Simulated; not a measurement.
# F_i in BaLiF₃ by PBEsol and r²SCAN

An F interstitial, placed in a void with 6 neighbours (F_i) in BaLiF₃ (Pm3̄m), in a supercell of 80 atoms, run with PBEsol and with r²SCAN, both on PBEsol geometries. Chemical potentials are those of the pure elements in each functional. For F this is the F-rich limit, where the defect costs the least; other conditions shift all charge states alike. Each panel has its own valence edge at zero. The table lists the levels that lie inside the gap in both.

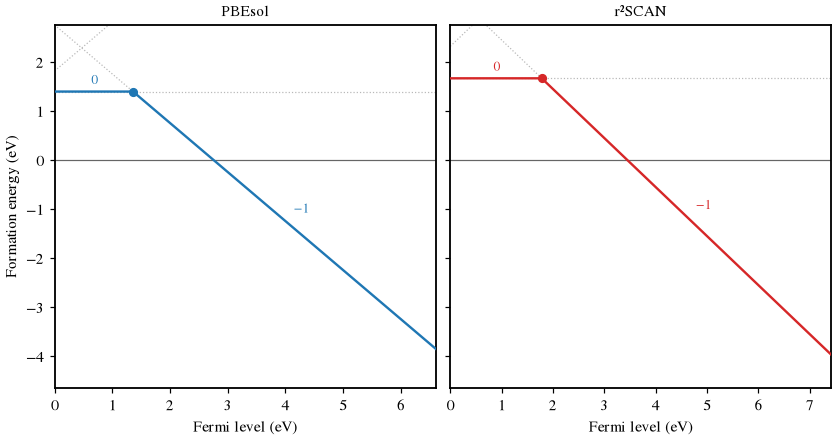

| level above the valence edge (eV) | PBEsol | r²SCAN |
| --- | --- | --- |
| ε(0/−1) | 1.36 | 1.78 |
| gap | 6.60 | 7.42 |

The gap opens from 6.60 eV in PBEsol to 7.42 eV in r²SCAN. Through the gap the lowest state goes 0 → −1 in both. ε(0/−1) moves up by 0.42 eV, counted from each one's valence edge. Under these conditions the neutral defect costs 1.40 eV in PBEsol and 1.67 eV in r²SCAN. Charge states from +1 to −1 were run. Only this site was run; in some charge states another one may be lower. Where a line runs below zero the crystal would take up the defect until the Fermi level has moved. Dotted lines continue the other charge states. The host's structure is taken as given; whether BaLiF₃ has it at room conditions isn't tested.

Unless a measurement is named, the values are calculated.

Measured cost of this study's runs, whether or not they are used above, all on 4 threads of Arm Neoverse V1, shared host:

| run | level | formula | atoms | charge | k-mesh | cutoff | runs | wall time |
| --- | --- | --- | --- | --- | --- | --- | --- | --- |
| cell relaxation | PBEsol | BaLiF3 | 5 | 0 | 7×7×7 | 420 eV | 1 | 2.6 s |
| DFPT phonons | PBEsol | BaLiF3 | 5 | 0 | 6×6×6 | 420 eV | 1 | 25 s |
| relaxation of atoms | PBEsol | Ba16Li16F49 | 81 | -1 to +1 | 1×1×1 | 420 eV | 2 | 3.3 to 6.2 min each |
| relaxation of atoms | PBEsol, spin-polarised | Ba16Li16F49 | 81 | 0 | 1×1×1 | 420 eV | 1 | 14 min |
| SCF | PBEsol | BaLiF3 | 10 in the unit cell | 0 | 1×1×1 | 420 eV | 1 | 16 s |
| SCF, from a saved state | PBEsol | Ba16Li16F49 | 81 | -1 to +1 | 1×1×1 | 420 eV | 2 | 21 to 25 s each |
| SCF and fields at the nuclei, from a saved state | PBEsol, spin-polarised | Ba16Li16F49 | 81 | 0 | 1×1×1 | 420 eV | 1 | 48 s |
| SCF | PBEsol | BaLiF3 | 80 | 0 | 1×1×1 | 420 eV | 1 | 16 s |
| place-levels (post-processing) | PBEsol | Ba16Li16F49 | 81 | 0 | – | – | 1 | 9.1 s |
| SCF | r2SCAN | Ba16Li16F49 | 81 | -1 to +1 | 1×1×1 | 500 eV | 2 | 46 to 56 s each |
| SCF | r2SCAN, spin-polarised | Ba16Li16F49 | 81 | 0 | 1×1×1 | 500 eV | 1 | 2.6 min |
| SCF and bands | r2SCAN | BaLiF3 | 10 | 0 | 2×2×2 | 500 eV | 1 | 16 s |
| place-levels (post-processing) | r2SCAN | Ba16Li16F49 | 81 | 0 | – | – | 1 | 0.21 s |

Each time is that of one step. Some steps read the files of earlier runs, which need not all be listed here.
